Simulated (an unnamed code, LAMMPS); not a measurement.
# Gap against volume in Zn39S26Se13 with crystalline order left by the classical run (78 atoms)

Density of this cell: 4.79 g/cm³. The cell holds 78 atoms: 39 Zn, 26 S and 13 Se. Cell: a = 11.570 Å, b = 11.475 Å, c = 11.584 Å, α = 87.1°, β = 86.1°, γ = 93.3°. The starting structure: 78 atoms (39 Zn, 26 S, 13 Se) placed at random at 4.46 g/cm³, melted at 2500 K for 10 ps at fixed volume with the Stillinger-Weber II-VI potential (Zhou et al., Phys. Rev. B 88, 085309 (2013)). Quenched from 2500 K to 300 K at 10 K/ps and fixed volume, held 5 ps, then minimised at fixed cell.

Calculated with the unnamed code: Kohn-Sham DFT, LDA, PAW (set soft_2), plane waves; cutoff 420 eV, Γ point, gaussian smearing of 0.025 eV. The relaxed cell was scaled evenly and the atoms were relaxed at each volume. The gap is that between the highest filled and the lowest empty Kohn-Sham level on the run's k-points.

| volume (Å³/atom) | gap (eV) |
| --- | --- |
| 17.647 | 1.023 |
| 18.431 | 0.8465 |
| 19.019 | ? |
| 19.607 | 0.8267 |
| 20.196 | 0.9026 |
| 20.784 | 1.030 |

Task: Fit a straight line in ln V to the rows given and interpolate to the withheld row.

Worked fit:

A volume deformation potential makes the spacing linear in u = ln(V/V0), with V0 = 19.607 Å³ the relaxed volume; v is the spacing.

```
u = ln(V/V0)  v (eV)
   -0.105360  1.0227
  -0.0618749  0.8465
           0  0.8267
   0.0295584  0.9026
   0.0582688  1.0298
```

With n = 5: mean u = -0.0158815, mean v = 0.92566, Σ(u − ū)² = 0.017937, Σ(u − ū)(v − v̄) = 6.040e-5. Slope b = 6.040e-5 / 0.017937 = 0.0033673; intercept a = v̄ − b ū = 0.92571.

At the withheld volume u = -0.03046, and v = a + b u.

Prediction at 19.019: 0.9256 eV. The run gave 0.8107 eV, so the fit is high by 0.11 eV (14 % of the value).

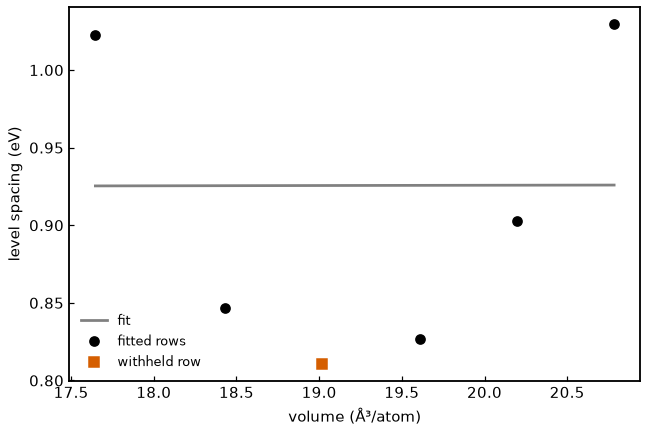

The fit, the rows that it rests on and the withheld row.

The rows follow a line only loosely (correlation 0.05 in size over all rows, under the 0.97 asked here), so the slope of +0.00 eV is a mean trend and no deformation potential. Among the rows given, the largest miss of the fit is at 20.784, by 0.10 eV (47 % of the range of the table).

Limits: The table spans 16 % in volume, wide for a linear law. Local or semilocal functionals tend to put gaps under measured ones. Only the Γ point is sampled. Atoms move by up to 1.5 Å in these relaxations, so the structure changes along the series. Defect or tail levels can set the spacing of a disordered cell.

Wall times in the study that this comes from, which may hold more runs than are used here (unnamed code, LDA, Zn3SeS2, 78 atoms, k-mesh 1×1×1, cutoff 420 eV), all on 4 threads of Intel Xeon Platinum 8488C (Sapphire Rapids), shared host:

| run | runs | wall time |
| --- | --- | --- |
| SCF and DOS | 1 | 21 s |
| relaxation of atoms | 5 | 71 s to 3.2 min each |

[Logs are printed without paths, hosts, clocks, repeated set-up lines and the standing remarks that a program may print on its own settings, such as how far it seeks lower states.]

[Hosts, paths, dates, database ids (printed as entryN), source tags and the programs' standing remarks are cut or masked in the printed files.]
